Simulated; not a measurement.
# The vacancy V_K (site 1) in K2MoO4 (C2/m) at charge 0, part 2 of 2

One charge state (0) of a vacancy in K2MoO4 (C2/m), run in a cell of 56 host atoms with 1 K taken out.

Plane-wave PAW DFT, PBEsol; relaxation and single points of a defect supercell.

So far: The starting structure; Relaxation, PBEsol.

### Step 2. Relaxation, PBEsol (continued)

Level of this step: plane-wave PAW DFT, PBEsol; relaxation of all atoms of a defect supercell.

Step by step:

| step | energy less that of the first step (eV) | largest force component (eV/Å) |
| --- | --- | --- |
| 1 | 0.0000 | 3.3164 |
| 2 | -1.2522 | 0.9540 |
| 3 | -1.3847 | 0.5168 |
| 4 | -1.4130 | 0.2322 |
| 5 | -1.4246 | 0.0904 |
| 6 | -1.4259 | 0.0677 |
| 7 | -1.4265 | 0.0204 |
| 8 | -1.4265 | 0.0431 |
| 9 | -1.4265 | 0.0118 |

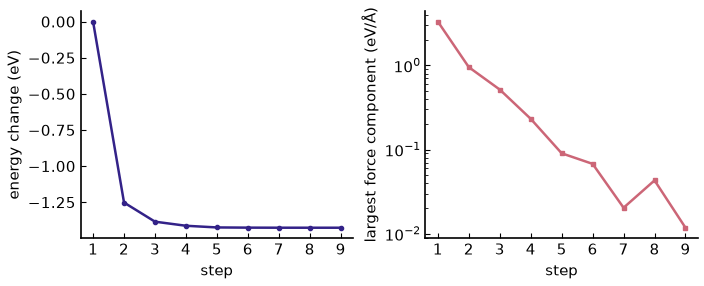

Energy and largest force along the relaxation.

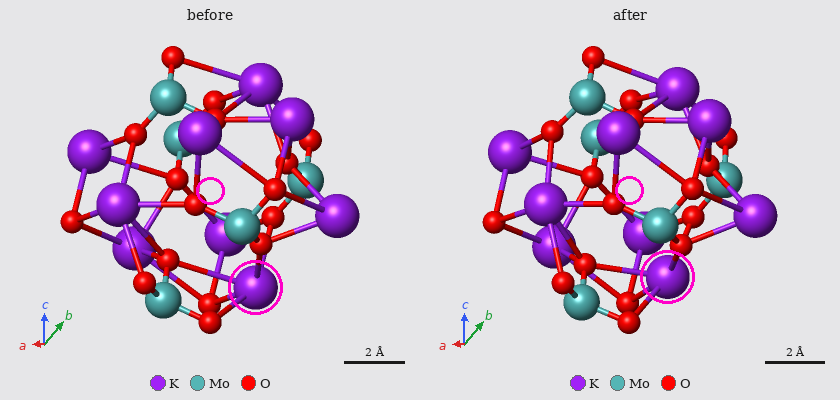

Before and after: the atoms that start within 5 Å of the centre. K1, which moves most, is ringed if it is among them. A ring with no atom in it marks the empty centre.

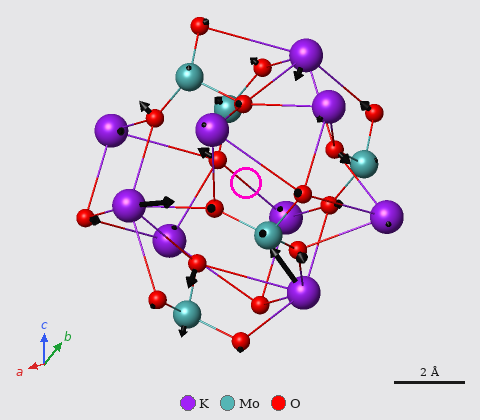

Displacements in the relaxation from the typed sites near the centre, exaggerated, the mean shift taken out; the longest in the cell stands for 0.40 Å. A ring marks the centre wherever it is empty.

The atoms that moved most (Å, from the sites as typed, ahead of the random displacement, the mean shift of all atoms taken out):

```
atom      dx      dy      dz  length
  K1   0.184   0.353  -0.042   0.401
  K4   0.167  -0.319  -0.075   0.368
 O45  -0.169  -0.047  -0.074   0.190
 O28  -0.067  -0.017   0.150   0.165
 O41   0.019   0.113  -0.114   0.161
 O49  -0.146  -0.042   0.053   0.161
 O46  -0.011  -0.143  -0.037   0.148
 O37  -0.045  -0.096   0.101   0.147
```

The largest force component ends at 0.0118 eV/Å, within the tolerance of 0.02 eV/Å. The energy fell by 1.43 eV, counted from the randomly displaced start.

The atoms nearest to the centre after the run:

| atom | distance (Å) |
| --- | --- |
| O41 | 2.768 |
| O25 | 2.780 |
| O37 | 2.815 |
| O45 | 2.933 |
| O35 | 2.992 |
| O28 | 3.060 |
| O51 | 3.289 |
| K1 | 3.289 |
| K4 | 3.334 |
| O48 | 3.349 |

### Step 3. Single point on the relaxed structure

The relaxed structure is kept and the sampling changed to a 2×2×2 shifted mesh. This run also reports how far each state near the gap is spread, and the spin density at the nuclei.

The sampling is now a 2×2×2 shifted mesh.

Contents of q0_M1.point/input.yaml:

```yaml
crystal:
  checkpoint: "../q0_M1.relax.run"
  host: checkpoint
basis:
  ecutwfc: 420
  xc_grid: 2
hamiltonian:
  xc: pbesol
kpoints:
  mp_grid: { grid: [2, 2, 2], shift: [0.5, 0.5, 0.5] }
magnetization:
  spin_polarized: true
  initial_magnetization: 1
  spin_locking: { lock_magnetization: hard }
scf:
  occupations: { method: fermi_dirac, width: 0.01 }
  max_iter: 60
output:
  forces: true
  eigenvalues: true
  charged_corrections:
    epsilon: [2.71, 2.75, 2.72]
    static_epsilon: [[6.43, 0.0, -0.24], [0.0, 13.84, 0.0], [-0.24, 0.0, 5.46]]
    defect_position: [0.296278, 0.452684, 0.703722]
  eigenstates: { localisation: true }
  populations: true
  efg: {}
  band_densities: [{ bands: [v1, v1] }, { bands: [c1, c1] }]
  write_density: true
  write_potential: true
  volumetric_format: npy
  elf: true
checkpoint:
  read: "../q0_M1.relax.run"
  write: "../q0_M1.point.run"
  compress: false
  write_wavefunctions: false
  write_every: 100000
```

Started as:

```
$ dft run input.yaml --threads 4 --pin off --max-ram 7536MiB --backend cpu --events-out ev --progress --plain --runs-dir out
```

Numbers of over 12 decimals in the logs are rounded to 6 here.

Output:

```text
[...]
crystal.checkpoint: the structure is that of <dir>, a `relax` run, at its step 9: its result, under pbesol at a charge of 0 e; 55 atoms read, 0 with a starting moment; crystal.structure_sha256 for this input is
Mo: output.efg is read without spin–orbit coupling, which moves field gradients at and beside such atoms by some per cent and up to a factor of two; PAW files take it under magnetization.noncollinear and magnetization.spin_orbit
[...]
Crystal: 55 atoms, lattice volume = 1005.578 Å³
Basis set: ecut = 420 eV, 19613 PW (Γ), exchange–correlation on 144×160×192 points (8 copies of the dense FFT grid, shifted against one another)
Bands: 275, of which v1, the nominal top of the filled ones, is band 220 counted from 1 (219 counted from 0)
Symmetry: 1 space group operations
[...]
k-points: 4 of 8 (time reversal used)
[...]
Stability of the state it starts from, as read at its close in the collinear treatment: not read negative (Ritz values of 1 − χ₀K, real part plus size of imaginary part, from 0.92 to 0.95, by its mixing steps under no symmetry); [...]
Starting moments: Σ|m| = 1 μB on 55 of 55 sites; this step starts from the density that it was given
[...]
iter 1 solved again at ethr=7.35e-6 eV; its pass at ethr=3.10e-3 eV (dr2=3.23e-2 eV) is discarded
SCF iter   1: F=—  HF=-79900.041684 eV  |F-HF|=—  |Δ(HF+E_count)|=         —  Δρ=1.56e-3 (↑4.60e-5 ↓1.56e-3)  dr2=3.16e-2  dr2_m=5.63e-3  M=1.000 μB ∫|m|=1.247 μB  β_m=0.30  ethr=7.35e-6  ⟨swp⟩=4.5  Hψ=13116  notcnv=0
[...]
spin=Collinear: Kerker preconditioning applied to the charge; magnetization (m = ρ↑ − ρ↓) channel mixes plain (no charge-response kernel on spin).
SCF iter   2: F=—  HF=-79900.040165 eV  |F-HF|=—  |Δ(HF+E_count)|=   1.52e-3  Δρ=6.14e-4 (↑3.37e-4 ↓6.14e-4)  dr2=5.95e-3  dr2_m=9.99e-4  M=1.000 μB ∫|m|=1.247 μB  β_m=0.31  ethr=7.19e-6  ⟨swp⟩=2.0  Hψ=2601  notcnv=0
[...]
SCF iter  21: F=-79900.039771 eV  HF=-79900.039771 eV  |F-HF|=5.82e-9  |Δ(HF+E_count)|=  9.02e-10  Δρ=4.87e-7 (↑3.00e-7 ↓4.87e-7)  dr2=7.58e-9  dr2_m=2.24e-10  M=1.000 μB ∫|m|=1.249 μB  ethr=1.88e-12  ⟨swp⟩=6.0  Hψ=9650  notcnv=0
SCF 1 converged in 21 iterations: F = -79900.039771 eV  dr2 = 7.58e-9
[...]
SCF converged after 21 iterations
[...]
Magnetization: 1.0000 μB (220.0000 up, 219.0000 down)
Absolute magnetization: 1.2488 μB (∫|ρ↑−ρ↓|, with the PAW one-centre terms)
[...]
Per-site moments (μB) at R_I (Å): [(-5.793470185246015e-5, 1.096394), (-0.000217142, 1.102036), (-0.000126754, 1.096875), [... 52 left out ...]
Free energy (F): -79900.039771 eV
[...]
Internal energy: -79900.031872 eV  (E = F + TS)
E sigma→0 (E₀):  -79900.035822 eV
Entropy (-TS):   -0.007899 eV (-0.144 meV/atom)
Fermi energy:    3.130542 (↑ 5.351102, ↓ 3.129979) eV
[...]
--- Forces (eV/Å), atoms counted from 1 ---
  atom   1  K      0.00591821    -0.00112957    -0.00292895
  atom   2  K     -0.00555672    -0.00302539     0.00522332
  [... 1 atom left out ...]
  atom   4  K      0.00439492     0.00929243    -0.00771524
  [... 20 atoms left out ...]
  atom  25  O     -0.00260340    -0.00454989    -0.00102195
  [... 2 atoms left out ...]
  atom  28  O     -0.00820538     0.04140594     0.01473202
  [... 6 atoms left out ...]
  atom  35  O     -0.01876852     0.04976692    -0.03343643
  [... 1 atom left out ...]
  atom  37  O      0.01365237    -0.06436662    -0.04432516
  [... 3 atoms left out ...]
  atom  41  O      0.02147220     0.00409747    -0.01622369
  [... 3 atoms left out ...]
  atom  45  O      0.00805435    -0.00448414    -0.00846336
  [... 2 atoms left out ...]
  atom  48  O     -0.00841548     0.00234211    -0.00717137
  [... 2 atoms left out ...]
  atom  51  O      0.00247401    -0.01427233     0.00093471
  [... 4 atoms left out ...]
  max |Σ_I F_I| component: 2.42e-5 eV/Å
--- PAW observables at the nuclei: V_zz in 10²¹ V/m², potentials from the cell's mean, atoms counted from 1 ---
  atom   1  K  V_zz =    -1.637707   η = 0.6880   by run symmetry: allowed
            electrostatic potential = -2064.998520 V   contact ρ = 34664.985032 e/Å³   contact ρ_s (e/Å³): all electrons -0.005468, valence -0.005388
  [... 4 lines on atoms farther from the defect left out ...]
  atom   4  K  V_zz =    -2.004746   η = 0.6141   by run symmetry: allowed
[...]
atom  25  O  V_zz =    -0.824211   η = 0.7882   by run symmetry: allowed
[...]
atom  28  O  V_zz =    -1.163653   η = 0.4272   by run symmetry: allowed
[...]
atom  35  O  V_zz =    -0.916279   η = 0.5369   by run symmetry: allowed
[...]
atom  37  O  V_zz =    -1.292662   η = 0.9335   by run symmetry: allowed
[...]
atom  41  O  V_zz =    -1.308220   η = 0.7374   by run symmetry: allowed
[...]
atom  45  O  V_zz =    -0.866599   η = 0.0077   by run symmetry: allowed
[...]
atom  48  O  V_zz =    -1.496879   η = 0.6084   by run symmetry: allowed
[...]
atom  51  O  V_zz =    -1.716739   η = 0.8540   by run symmetry: allowed
[...]
--- Band table (eV; the first three rows and the last of 8) ---
[...]
[... further k-points left out ...]
--- Löwdin populations: 55 sites ---
  site symbol       q [e]    m [muB]
     0      K      8.1812    -0.0006
     1      K      8.1879    -0.0007
  [... 1 atom left out ...]
     3      K      8.1814    -0.0006
  [... 20 atoms left out ...]
    24      O      6.6408     0.0745
  [... 2 atoms left out ...]
    27      O      6.6769     0.0524
  [... 6 atoms left out ...]
    34      O      6.6711     0.0398
  [... 1 atom left out ...]
    36      O      6.6398     0.0887
  [... 3 atoms left out ...]
    40      O      6.6412     0.0453
  [... 3 atoms left out ...]
    44      O      6.6685     0.0192
  [... 2 atoms left out ...]
    47      O      6.6762     0.0757
  [... 2 atoms left out ...]
    50      O      6.6677     0.0916
  [... 4 atoms left out ...]
  spilling = 0.005873 (of n_electrons = 439.000000)
--- Band densities, each state counted as filled ---
  window                                       electrons  max residual (eV)  cut levels
  bands: [v1, v1]                    1.000000 + 1.000000             1.8e-6           0
  bands: [c1, c1]                    1.000000 + 1.000000             3.1e-5           0
```

Run time: 3.9 min. Hardware: 4 threads of Arm Neoverse V2, shared host; peak memory 5.4 GiB.

In the SCF lines HF is the Harris–Foulkes energy and dr2 the Hartree energy of the density residual, in eV; the loop may stop once dr2 is under the threshold and the program's other checks hold. Hψ counts applications of the Hamiltonian.

Under PBEsol at a 2×2×2 shifted mesh the largest force component on this structure is 0.15 eV/Å, so it isn't at rest in these settings.

States next to the filling edge at the first k-point, on the run's own zero (eigenstates.tsv). The participation number counts the atoms that a state is spread over, of 55; bands count from 0.

```
spin  band  energy (eV)  occupation  participation  largest share on  share
down   214        2.991        1.00           11.9               O41   0.17
down   215        3.018        1.00           26.7               O39   0.06
down   216        3.035        1.00           25.7               O53   0.07
down   217        3.069        1.00           26.3               O25   0.08
down   218        3.115        0.81           25.2               O51   0.07
down   219        3.132        0.44           19.0               O37   0.11
down   220        7.612        0.00           15.6              Mo23   0.15
down   221        7.753        0.00           13.7              Mo20   0.18
down   222        7.768        0.00           18.6              Mo20   0.11
down   223        7.781        0.00           11.0              Mo23   0.21
down   224        7.796        0.00           16.1              Mo22   0.18
  up   214        2.920        1.00           23.1               O45   0.08
  up   215        2.952        1.00           26.6               O41   0.08
  up   216        2.960        1.00           13.3               O41   0.20
  up   217        2.979        1.00           27.8               O28   0.06
  up   218        3.014        1.00           15.8               O39   0.12
  up   219        3.026        1.00           16.9               O36   0.10
  up   220        7.609        0.00           15.7              Mo23   0.15
  up   221        7.733        0.00           14.0              Mo20   0.17
  up   222        7.761        0.00           17.6              Mo19   0.13
  up   223        7.772        0.00           14.5              Mo23   0.16
  up   224        7.781        0.00           18.3              Mo23   0.14
```

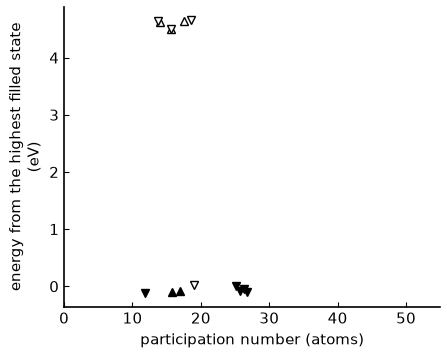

States next to the filling edge at the first k-point: energy against spread. Filled marks are occupied, open marks empty; triangles up and down are the spins.

Valence electrons by atom (Löwdin), nearest atoms first, with the excess over far atoms of the same element, which can also hold differences between inequivalent host sites (the log counts sites from 0):

```
atom  distance from the centre (Å)  electrons  excess
 O41                          2.77      6.641  -0.052
 O25                          2.78      6.641  -0.052
 O37                          2.82      6.640  -0.053
 O45                          2.93      6.668  -0.024
 O35                          2.99      6.671  -0.022
 O28                          3.06      6.677  -0.016
 O51                          3.29      6.668  -0.025
  K1                          3.29      8.181  -0.009
```

The largest moments in the atoms' spheres: O51 0.07, O37 0.07, O25 0.06, O48 0.06, O42 0.06, O28 0.04 μB.

Contact couplings A = (2/3) μ0 ge μB gN μN ρs / (2S h), for each element's most abundant magnetic isotope:

```csv
atom,isotope,distance from the centre (Å),contact spin density (e/Å³),A (MHz)
Mo19,95Mo,3.64,-0.110,4.8
Mo16,95Mo,3.65,-0.0963,4.2
Mo22,95Mo,3.53,-0.0934,4.1
Mo21,95Mo,4.11,-0.0757,3.3
Mo18,95Mo,6.65,-0.0613,2.7
Mo23,95Mo,6.26,-0.0480,2.1
Mo20,95Mo,6.27,-0.0464,2.0
O37,17O,2.82,0.0224,-2.0
O51,17O,3.29,0.0207,-1.9
O25,17O,2.78,0.0191,-1.7
```

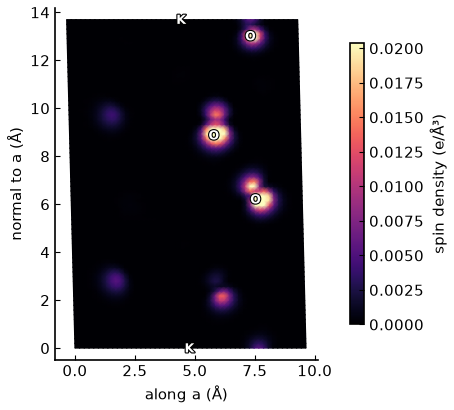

Spin density in the ac plane at fractional y = 0.453, through the centre, with atoms of K and O within 0.45 Å of it.

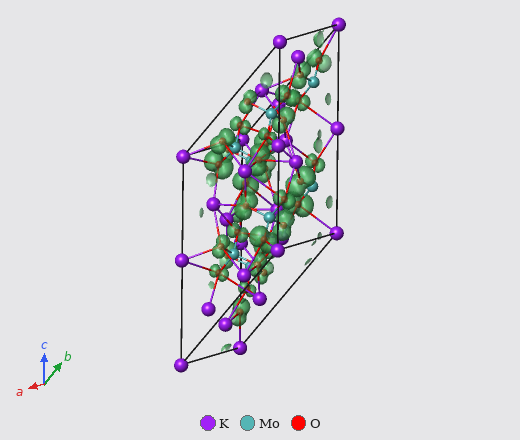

Surface of spin density = 0.0058 e/Å³, which holds about 70 % of the integral of its size. Bonds to atoms that aren't drawn are left out.

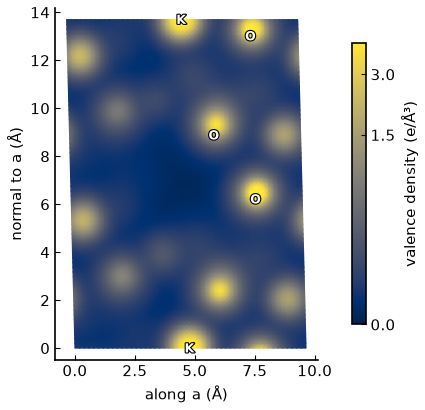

Valence density in the ac plane at fractional y = 0.453, through the centre, with atoms of K and O within 0.45 Å of it. It is the smooth field of the valence electrons, not physical close to the nuclei. The colour scale is stretched toward low values.

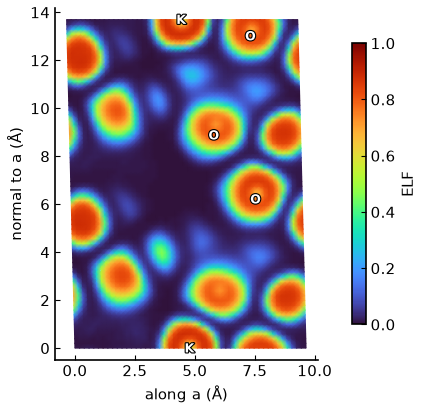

ELF in the ac plane at fractional y = 0.453, through the centre, with atoms of K and O within 0.45 Å of it. It is the smooth field of the valence electrons, not physical close to the nuclei.

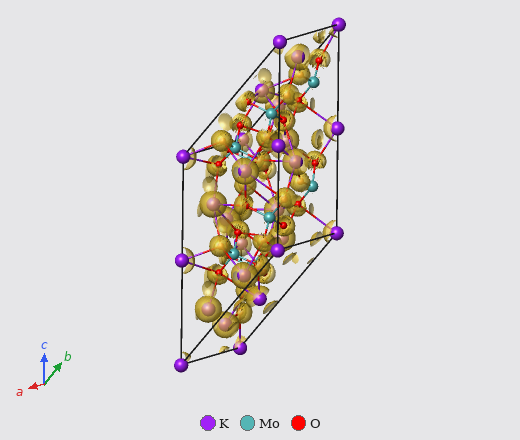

Surface of ELF = 0.81. Bonds to atoms that aren't drawn are left out.

From the caveats of place-levels on the PBEsol run of this state at a 2×2×2 shifted mesh, each cut to its opening words:

- charge 0 (1 μB): its displacements don't fall off away from the defect: farther atoms stand 0.075 Å off the host's places

### Step 4. Results

| Quantity | Value |
| --- | --- |
| charge | 0 |
| total moment | 1.00 μB, locked in the input |
| energy gained in the first finished relaxation of this state as set up | 1.43 eV, from the randomly displaced start |
| largest displacement from the ideal sites | 0.40 Å |
| atoms nearest to the centre | O 2.77, O 2.78, O 2.82, O 2.93, O 2.99, O 3.06 Å |
| states at the filling edge | filled in part |
| largest moment in an atom's sphere | 0.07 μB on O51; 1 other comes within a tenth of that |

In words: At charge 0 the cell relaxes by 1.43 eV from its start (a figure that depends in part on that start) in its first finished relaxation; after the last one (PBEsol) atoms stand up to 0.40 Å from the ideal sites. place-levels (PBEsol) holds charge 0 at 1 μB, and puts (+1/0) at 0.00 eV (with band filling) and (0/−1) at 0.12 eV above the valence top, with a gap of 4.33 eV. The energy fell by 1.427 eV from the randomly displaced start; against the sites as typed, K1 ends farthest off, by 0.40 Å, once the mean shift is taken out. Under PBEsol at a 2×2×2 shifted mesh, some levels at the filling edge are filled in part, under a smearing of 0.01 eV. Under PBEsol the spin or a carrier reads as spread out; as far as it is, those hyperfine couplings shrink as the cell grows and aren't those of a centre alone. Limits: PBEsol makes the gap too small and tends to spread out bound carriers; force components of up to 0.15 eV/Å remain in a run at the final settings.

[Logs are printed without paths, hosts, clocks, repeated set-up lines and the standing remarks that a program may print on its own settings, such as how far it seeks lower states.]

[Hosts, paths, dates, database ids (printed as entryN), source tags and the programs' standing remarks are cut or masked in the printed files.]

[A defect's name tells the site on which it was built; relaxed atoms can leave that site.]

[For some hosts the program warned that the k-mesh of the response run may be too coarse for force constants and the static dielectric constant; such warnings are not shown here.]
